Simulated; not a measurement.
**ZnHOF (Pnma): G0W0 under other settings**

Aim: change settings of a G0W0 run on ZnHOF (Pnma) and see what moves.

Program: an electronic-structure code. Level of theory: G0W0 on PBE, plane waves, PAW; PAW set soft_1. Results are calculated unless marked as measured.

### 1. The starting structure

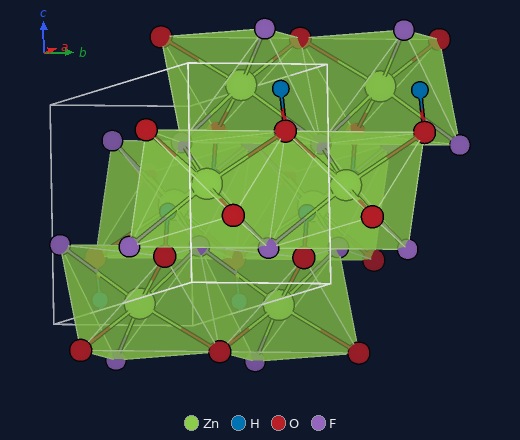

The starting structure, seen slightly off an axis (zinc green, hydrogen blue, oxygen red, fluorine purple). 1×2×1 cells are drawn. Some periodic images of atoms are drawn too.

Geometry: measured cell, ions relaxed with PBE. The runs that relaxed it are not among those shown.

### 2. The base run: 2×4×2 mesh, 320 empty bands, screening to 96 eV, PAW set soft_1 files

Now the one-shot GW correction: screening in the RPA, then the self-energy of the levels asked for. This step takes PAW set soft_1 files.

input.yaml reads:

```yaml
crystal:
  lattice:
    - [10.228, 0.0, 0.0]
    - [0.0, 3.1125, 0.0]
    - [0.0, 0.0, 4.7165]
  atoms:
    - { symbol: Zn, position: [0.1282184739, 0.75, 0.524912331] }
    - { symbol: Zn, position: [0.3717815261, 0.25, 0.024912331] }
    - { symbol: Zn, position: [0.6282184739, 0.75, 0.975087669] }
    - { symbol: Zn, position: [0.8717815261, 0.25, 0.475087669] }
    - { symbol: H, position: [0.9141167078, 0.75, 0.9037693427] }
    - { symbol: H, position: [0.5858832922, 0.25, 0.4037693427] }
    - { symbol: H, position: [0.4141167078, 0.75, 0.5962306573] }
    - { symbol: H, position: [0.0858832922, 0.25, 0.0962306573] }
    - { symbol: O, position: [0.4418459365, 0.75, 0.795157278] }
    - { symbol: O, position: [0.0581540635, 0.25, 0.295157278] }
    - { symbol: O, position: [0.9418459365, 0.75, 0.704842722] }
    - { symbol: O, position: [0.5581540635, 0.25, 0.204842722] }
    - { symbol: F, position: [0.1935687898, 0.25, 0.8019459431] }
    - { symbol: F, position: [0.3064312102, 0.75, 0.3019459431] }
    - { symbol: F, position: [0.6935687898, 0.25, 0.6980540569] }
    - { symbol: F, position: [0.8064312102, 0.75, 0.1980540569] }
kpoints:
  mp_grid: { grid: [2, 4, 2] }
hamiltonian:
  xc: pbe
  pseudopotentials: { kind: paw, paw: { folder: soft_1 } }
scf:
  occupations: { method: fixed }
gw:
  n_empty_bands: 320
  ecut_chi: 96
  qp_bands: [v4, c4]
  qp_kpoints: band_edges
  screening: { model: contour_deformation }
```

Command:

```console
$ dft run input.yaml --threads 2 --pin off --max-ram 92160MiB --backend cuda --events-out ev --progress --plain --runs-dir out --devices 1 --max-vram 13GiB
```

Numbers of over 12 decimals in the logs are rounded to 6 here.

Output:

```text
GPUs: using 1 of 1 available (devices: 1).
Engine: dft, x86_64-unknown-linux-gnu
Pseudopotentials: kind: paw
Pseudopotential: Zn, paw, valence charge 12, recommended cutoff 420 eV (normal), soft_1/Zn.paw
Pseudopotential: H, paw, valence charge 1, recommended cutoff 420 eV (normal), soft_1/H.paw
Pseudopotential: O, paw, valence charge 6, recommended cutoff 420 eV (normal), soft_1/O.paw
Pseudopotential: F, paw, valence charge 7, recommended cutoff 420 eV (normal), soft_1/F.paw
Functional definition: PBE
  parameter kappa = 0.804
  parameter beta = 0.066725
  exchange = pbe_x(kappa = kappa, mu = beta*pi^2/3)
  correlation = pbe_c(beta = beta)
device memory: the entry about to start is reckoned to put 2.2 GiB on a device that reports 44.7 GiB free (of which the cap on the GPU budget leaves the run 13.0 GiB)
GPU FFT provider: cuFFT
GPU libraries: cuBLAS 13.8.2, cuFFT 12.4.0, cuSOLVER 12.3.4
Crystal: 16 atoms, lattice volume = 150.148 Å³
Basis set: ecut = 420 eV, 2935 PW (Γ)
Bands: 68, of which v1, the nominal top of the filled ones, is band 52 counted from 1 (51 counted from 0)
Symmetry: 8 space group operations
Space group: Pnma (ITA 62), of the structure as read, at distance tolerance 5.3e-5 Å
k-points: 12 of 16
Non-local potential: Zn, projectors of the file, l = 0: 2, l = 1: 2, l = 2: 3, l = 3: 1
Non-local potential: H, projectors of the file, l = 0: 2, l = 1: 1
Non-local potential: O, projectors of the file, l = 0: 2, l = 1: 2, l = 2: 1
Non-local potential: F, projectors of the file, l = 0: 2, l = 1: 2, l = 2: 1
PAW form: soft (Blöchl's): semilocal exchange-correlation on the pseudo side does not see the compensation charge
PAW one-centre angular grid: Zn, 590 points (default); XC on 64 Gauss nodes
PAW one-centre angular grid: H, 110 points (default); XC on 64 Gauss nodes
PAW one-centre angular grid: O, 110 points (default); XC on 64 Gauss nodes
PAW one-centre angular grid: F, 110 points (default); XC on 64 Gauss nodes
Initial density: superposition of atomic densities (chi_scale 0.1, normalization cell, long waves kept (reshape's long-wave potential 0.28 eV rms))
Initial wavefunctions: pseudopotential atomic-orbital guess
GPU buffer pool allocated for 55296 grid points (all kernels)
GPU transforms: local potential and band sums: pruned to the plane-wave sphere, on 72×24×32
Functional: x = pbe(κ = 0.804, μ = 0.219515), c = pbe(β = 0.066725)
SCF iter   1: F=—  HF=-18867.513302 eV  |F-HF|=—  |Δ(HF+E_count)|=         —  Δρ=2.35e-1  dr2=6.94e1  ethr=3.10e-3  ⟨swp⟩=4.3  Hψ=3205  notcnv=0  defer=159
preconditioner: auto → Resta (q_TF=auto, 2.566 Å⁻¹)  ε∞=4.1  [insulator: Δε(μ)=1.175 eV  Ē_g=17.693 eV  n_scr=44 (ndim 8)  ℏωp=30.9 eV  f_vac=0.015  ε∞_Penn≈4.1]
[...]
E_band       = -160.074381
  E_kinetic    = 2106.014862
  E_local      = -12072.955738  (includes V_loc(G=0)·N_el)
  E_nonlocal   = 3877.960143
  E_hartree    = 4556.078729
  E_xc         = -937.586988
  E_vxc        = -1002.673433  (∫ρ·V_xc dr)
  E_paw        = -9085.319892  (= ΣΔE_a)
  E_vpaw       = -2180.576500  (= ΣTr[D̂ρ^β])
  E_aug_tail   = 0.001057  (compensation charges beyond the density's cutoff)
  E_ewald      = -7291.552151
  E_smearing   = -0.000000  (= −TS)
  E_closure    = 0.000000  (closes the sum)
  Σ components = -18847.359979   (vs F -18847.359979, Δ=0.00e0)
--- Band table (eV; the first three rows and the last of 12) ---
  k-point 0: bands = [... 48 lower, 4.1827, 4.3492, 4.6112, 4.6816, 7.4083, 9.7266, 10.1340, 12.1431, ... 12 higher]
  k-point 1: bands = [... 48 lower, 4.2389, 4.2389, 4.4904, 4.4904, 9.8498, 9.8498, 10.9661, 10.9661, ... 12 higher]
  k-point 2: bands = [... 48 lower, 3.8215, 3.8989, 3.9058, 3.9939, 9.2111, 10.6141, 11.2544, 12.5981, ... 12 higher]
  k-point 11: bands = [... 48 lower, 3.9721, 3.9721, 3.9721, 3.9721, 11.9618, 11.9618, 11.9618, 11.9618, ... 12 higher]
--- G₀W₀: contour deformation, 6 samples at zero and on the imaginary axis and 1 off it, 16 q-points, 320 empty bands' worth ---
  eigenvalues of the whole cell's RPA ε∞ on this k-mesh (on a slab, of 1 + 4πα/V) = 2.7507, 2.9065, 2.9713; static W/v taken at q = 0 is 0.352327
  gw.qp_kpoints: band_edges: 8 of 12 stored k-points solved, in 1 pass; an edge of the gap read off the rows below is read off those points alone
    valence top: of the k-points left out ik 3 came nearest to being solved in a further pass, in band 52 (counted from 1, as in the quasiparticle table): it holds the edge there only if its correction is more favourable than any solved in that band by at least 0.548 eV; those differ by 0.249 eV
    conduction bottom: of the k-points left out ik 2 came nearest to being solved in a further pass, in band 53 (counted from 1, as in the quasiparticle table): it holds the edge there only if its correction is more favourable than any solved in that band by at least 1.803 eV; those differ by 0.754 eV
    ik  band        ε_KS         Σx   Σc(E_QP)       V_xc       Z   E_QP_lin       E_QP  E_QP is
     0    49      4.1827   -36.2311     5.7940   -28.6977  0.7825     2.3999     2.4433  root
     0    50      4.3492   -35.4890     5.7048   -28.0986  0.7822     2.6229     2.6636  root
     0    51      4.6112   -33.4087     5.3611   -26.5375  0.7827     3.0698     3.1010  root
     0    52      4.6816   -33.4105     5.3467   -26.5793  0.7829     3.1675     3.1972  root
     0    53      7.4083    -9.5248    -3.5475   -14.0945  0.8489     8.4382     8.4306  root
     0    54      9.7266   -11.6598    -3.5080   -16.5566  0.8259    11.1348    11.1154  root
     0    55     10.1340   -11.6463    -3.5963   -16.6252  0.8286    11.5362    11.5165  root
     0    56     12.1431   -10.3579    -4.1673   -16.1192  0.8227    13.7690    13.7371  root
[...]
11    53     11.9618   -11.3199    -4.2256   -17.3100  0.8221    13.7663    13.7263  root
    11    54     11.9618   -11.3199    -4.2256   -17.3100  0.8221    13.7663    13.7263  root
    11    55     11.9618   -11.3199    -4.2256   -17.3100  0.8221    13.7663    13.7263  root
    11    56     11.9618   -11.3199    -4.2256   -17.3100  0.8221    13.7663    13.7263  root
[key lines of the parts left out:]
SCF converged after 11 iterations
Free energy (F): -18847.359979 eV
Fermi energy:    4.681566 eV
```

Elapsed: 15 s, on 1 × NVIDIA H100 80GB HBM3 (shared by 6 runs) with 2 threads of AMD EPYC 7R13 (Zen 3), shared host; peak memory 1.5 GiB.

This step gave:

| Quantity | Value |
| --- | --- |
| bands summed | 372 |
| RPA ε∞ on this mesh (eigenvalues) | 2.751, 2.906, 2.971 |
| plane waves in the screening matrix | 335 |
| q-points in the mesh | 16 |
| G0W0 gap on the mesh | 5.233 eV |
| k of the valence top | 0, 0, 0 |
| k of the conduction bottom | 0, 0, 0 |
| starting gap on the mesh | 2.727 eV |
| Z at the valence top | 0.7829 |
| Z at the conduction bottom | 0.8489 |
| least direct G0W0 gap on the computed points | 5.233 eV |

The gap on the mesh goes from 2.73 eV to 5.23 eV, a correction of +2.51 eV. Between the two edge states, bare exchange in place of the xc potential would open the gap by 11.40 eV, and correlation takes back 8.89 eV.

### 3. Variant: low screening cutoff

Changes to input.yaml since step 2:

```diff
@@ -30,4 +30,4 @@
 gw:
-  n_empty_bands: 320
-  ecut_chi: 96
+  n_empty_bands: 448
+  ecut_chi: 25
   qp_bands: [v4, c4]
```

Output:

```text
GPUs: using 1 of 1 available (devices: 1).
[...]
GPU FFT provider: cuFFT
GPU libraries: cuBLAS 13.8.2, cuFFT 12.4.0, cuSOLVER 12.3.4
Crystal: 16 atoms, lattice volume = 150.148 Å³
Basis set: ecut = 420 eV, 2935 PW (Γ)
Bands: 68, of which v1, the nominal top of the filled ones, is band 52 counted from 1 (51 counted from 0)
[... 1 set-up line as in the run before ...]
[...]
k-points: 12 of 16
[...]
GPU buffer pool allocated for 55296 grid points (all kernels)
[...]
SCF iter   1: F=—  HF=-18867.513302 eV  |F-HF|=—  |Δ(HF+E_count)|=         —  Δρ=2.35e-1  dr2=6.94e1  ethr=3.10e-3  ⟨swp⟩=4.3  Hψ=3205  notcnv=0  defer=159
[...]
SCF iter  11: F=-18847.359979 eV  HF=-18847.359979 eV  |F-HF|=2.38e-8  |Δ(HF+E_count)|=   5.26e-7  Δρ=3.00e-6  dr2=1.40e-8  ethr=9.62e-11  ⟨swp⟩=11.0  Hψ=3937  notcnv=0
SCF 1 converged in 11 iterations: F = -18847.359979 eV  dr2 = 1.40e-8
[...]
NSCF: frozen V_eff on 12 k-points
[...]
G₀W₀ screening: q 1/12
[... further progress lines ...]
SCF converged after 11 iterations
Free energy (F): -18847.359979 eV
[...]
Internal energy: -18847.359979 eV  (E = F + TS)
E sigma→0 (E₀):  -18847.359979 eV
Fermi energy:    4.681566 eV
[...]
--- Band table (eV; the first three rows and the last of 12) ---
  k-point 0: bands = [... 48 lower, 4.1827, 4.3492, 4.6112, 4.6816, 7.4083, 9.7266, 10.1340, 12.1431, ... 12 higher]
  k-point 1: bands = [... 48 lower, 4.2389, 4.2389, 4.4904, 4.4904, 9.8498, 9.8498, 10.9661, 10.9661, ... 12 higher]
[...]
0    52      4.6816   -33.4105     4.5516   -26.5793  0.8164     2.3169     2.4021  root
     0    53      7.4083    -9.5248    -3.6101   -14.0945  0.8580     8.3748     8.3679  root
     0    54      9.7266   -11.6598    -3.5859   -16.5566  0.8415    11.0560    11.0376  root
     0    55     10.1340   -11.6463    -3.7750   -16.6252  0.8433    11.3527    11.3378  root
     0    56     12.1431   -10.3579    -4.1564   -16.1192  0.8364    13.7806    13.7480  root
     1    49      4.2389   -35.0230     4.7921   -27.6735  0.8149     1.5477     1.6816  root ?
     1    50      4.2389   -35.0230     4.7921   -27.6735  0.8149     1.5477     1.6816  root ?
     1    51      4.4904   -33.1665     4.5923   -26.2662  0.8149     2.0906     2.1824  root
     1    52      4.4904   -33.1665     4.5923   -26.2662  0.8149     2.0906     2.1824  root
[...]
4    49      3.5107   -32.7753     4.7579   -25.5666  0.8082     0.9417     1.0599  root ?
     4    50      3.5107   -32.7753     4.7579   -25.5666  0.8082     0.9417     1.0599  root ?
     4    51      4.1919   -35.1304     4.7531   -27.7918  0.8162     1.4712     1.6065  root ?
     4    52      4.1919   -35.1304     4.7531   -27.7918  0.8162     1.4712     1.6065  root ?
[...]
11    49      3.9721   -35.2855     4.8348   -27.8006  0.8146     1.1653     1.3220  root ?
    11    50      3.9721   -35.2855     4.8348   -27.8006  0.8146     1.1653     1.3220  root ?
    11    51      3.9721   -35.2855     4.8348   -27.8006  0.8146     1.1653     1.3220  root ?
    11    52      3.9721   -35.2855     4.8348   -27.8006  0.8146     1.1653     1.3220  root ?
    11    53     11.9618   -11.3199    -4.1707   -17.3100  0.8372    13.8241    13.7812  root
    11    54     11.9618   -11.3199    -4.1707   -17.3100  0.8372    13.8241    13.7812  root
    11    55     11.9618   -11.3199    -4.1707   -17.3100  0.8372    13.8241    13.7812  root
    11    56     11.9618   -11.3199    -4.1707   -17.3100  0.8372    13.8241    13.7812  root
```

The job ended after 10 s (1 × NVIDIA H100 80GB HBM3 (shared by 6 runs) with 2 threads; peak memory 1.5 GiB; 16 s of CPU time).

Against the base:

```
              setting  base  variant
          empty bands   320      448
screening cutoff (eV)    96       25
```

```
                                    quantity  variant   base
                    starting gap on the mesh    2.727  2.727
                        G0W0 gap on the mesh    5.966  5.233
least direct G0W0 gap on the computed points    5.966  5.233
                        Z at the valence top    0.816  0.783
                  Z at the conduction bottom    0.858  0.849
```

### 4. Variant: coarser q mesh

Changes to input.yaml since step 3:

```diff
@@ -30,4 +30,4 @@
 gw:
-  n_empty_bands: 448
-  ecut_chi: 25
+  n_empty_bands: 340
+  ecut_chi: 100
   qp_bands: [v4, c4]
@@ -35 +35,2 @@
   screening: { model: contour_deformation }
+  q_mesh: [1, 2, 1]
```

Output:

```text
GPUs: using 1 of 1 available (devices: 1).
[...]
GPU FFT provider: cuFFT
GPU libraries: cuBLAS 13.8.2, cuFFT 12.4.0, cuSOLVER 12.3.4
Crystal: 16 atoms, lattice volume = 150.148 Å³
Basis set: ecut = 420 eV, 2935 PW (Γ)
Bands: 68, of which v1, the nominal top of the filled ones, is band 52 counted from 1 (51 counted from 0)
[... 1 set-up line as in the run before ...]
[...]
k-points: 12 of 16
[...]
GPU buffer pool allocated for 55296 grid points (all kernels)
[...]
SCF iter   1: F=—  HF=-18867.513302 eV  |F-HF|=—  |Δ(HF+E_count)|=         —  Δρ=2.35e-1  dr2=6.94e1  ethr=3.10e-3  ⟨swp⟩=4.3  Hψ=3205  notcnv=0  defer=159
[...]
SCF iter  11: F=-18847.359979 eV  HF=-18847.359979 eV  |F-HF|=2.38e-8  |Δ(HF+E_count)|=   5.26e-7  Δρ=3.00e-6  dr2=1.40e-8  ethr=9.62e-11  ⟨swp⟩=11.0  Hψ=3937  notcnv=0
SCF 1 converged in 11 iterations: F = -18847.359979 eV  dr2 = 1.40e-8
[...]
G₀W₀ screening: q 1/2
[... further progress lines ...]
SCF converged after 11 iterations
Free energy (F): -18847.359979 eV
[...]
Internal energy: -18847.359979 eV  (E = F + TS)
E sigma→0 (E₀):  -18847.359979 eV
Fermi energy:    4.681566 eV
[...]
--- Band table (eV; the first three rows and the last of 12) ---
  k-point 0: bands = [... 48 lower, 4.1827, 4.3492, 4.6112, 4.6816, 7.4083, 9.7266, 10.1340, 12.1431, ... 12 higher]
  k-point 1: bands = [... 48 lower, 4.2389, 4.2389, 4.4904, 4.4904, 9.8498, 9.8498, 10.9661, 10.9661, ... 12 higher]
  k-point 2: bands = [... 48 lower, 3.8215, 3.8989, 3.9058, 3.9939, 9.2111, 10.6141, 11.2544, 12.5981, ... 12 higher]
  k-point 11: bands = [... 48 lower, 3.9721, 3.9721, 3.9721, 3.9721, 11.9618, 11.9618, 11.9618, 11.9618, ... 12 higher]
[...]
0    49      4.1827   -36.1915     5.7712   -28.6977  0.7816     2.4155     2.4601  root
     0    50      4.3492   -35.8881     6.0212   -28.0986  0.7758     2.5283     2.5810  root
     0    51      4.6112   -33.8833     5.7307   -26.5375  0.7758     2.9542     2.9961  root
     0    52      4.6816   -33.8895     5.7168   -26.5793  0.7761     3.0481     3.0882  root
     0    53      7.4083    -9.2349    -3.8134   -14.0945  0.8405     8.4646     8.4545  root
     0    54      9.7266   -11.3954    -3.7776   -16.5566  0.8166    11.1326    11.1101  root
     0    55     10.1340   -11.3819    -3.8525   -16.6252  0.8234    11.5569    11.5248  root
     0    56     12.1431   -10.1652    -4.3897   -16.1192  0.8126    13.7423    13.7074  root
[...]
11    53     11.9618   -11.2674    -4.3276   -17.3100  0.8186    13.7163    13.6767  root
    11    54     11.9618   -11.2674    -4.3276   -17.3100  0.8186    13.7163    13.6767  root
    11    55     11.9618   -11.2674    -4.3276   -17.3100  0.8186    13.7163    13.6767  root
    11    56     11.9618   -11.2674    -4.3276   -17.3100  0.8186    13.7163    13.6767  root
```

It took 5 s on 1 × NVIDIA H100 80GB HBM3 (shared by 6 runs) with 2 threads; peak memory 1.4 GiB; 7.3 s of CPU time.

Against the base:

```
              setting  base    variant
          empty bands   320        340
screening cutoff (eV)    96        100
               q mesh     -  [1, 2, 1]
```

```
                                    quantity  variant   base
                    starting gap on the mesh    2.727  2.727
                        G0W0 gap on the mesh    5.366  5.233
least direct G0W0 gap on the computed points    5.366  5.233
                        Z at the valence top    0.776  0.783
                  Z at the conduction bottom    0.840  0.849
```

### 5. Outcome

* base: 5.23 eV, 15 s
* low screening cutoff: 5.97 eV, 10 s
* coarser q mesh: 5.37 eV, 5 s

In words: Low screening cutoff: the gap moves by +0.73 eV; such settings are too crude to quote. The variant differs from the base in empty bands and screening cutoff together, so the change can't be laid to one of them. Coarser q mesh: the gap moves by +0.13 eV and the time by a factor of 0.34; such settings are too crude to quote. The variant differs from the base in empty bands, screening cutoff and q mesh together, so the change can't be laid to one of them. All runs here use a coarse mesh and modest cutoffs; they test settings and are not final values. The 2×4×2 mesh is coarse for this cell (its supercell is 9 Å along the shortest edge). The RPA ε∞ on it, from the PBE start, is 2.75, 2.91 and 2.97; such meshes misread the long-range screening, most where the gap is narrow. A d shell, filled or nearly so, lies near the gap. One-shot GW converges very slowly in bands there, not always from below, and on a semilocal start the gap tends to come out low; starts rich in exact exchange can overshoot instead.

[Paths, hosts, dates, memory and timing lines, banners, echoed tables and standing remarks are left out of the program output.]

[Logs are printed without paths, hosts, clocks, repeated set-up lines and the standing remarks that a program may print on its own settings, such as how far it seeks lower states.]

[Runs of the session that timed out or met a known fault of the program may be left out.]

[Cells called generated may have been cut or substituted from an entry of the Crystallography Open Database or the Materials Project.]

[Hosts, paths, dates, database ids (printed as entryN), source tags and the programs' standing remarks are cut or masked in the printed files.]
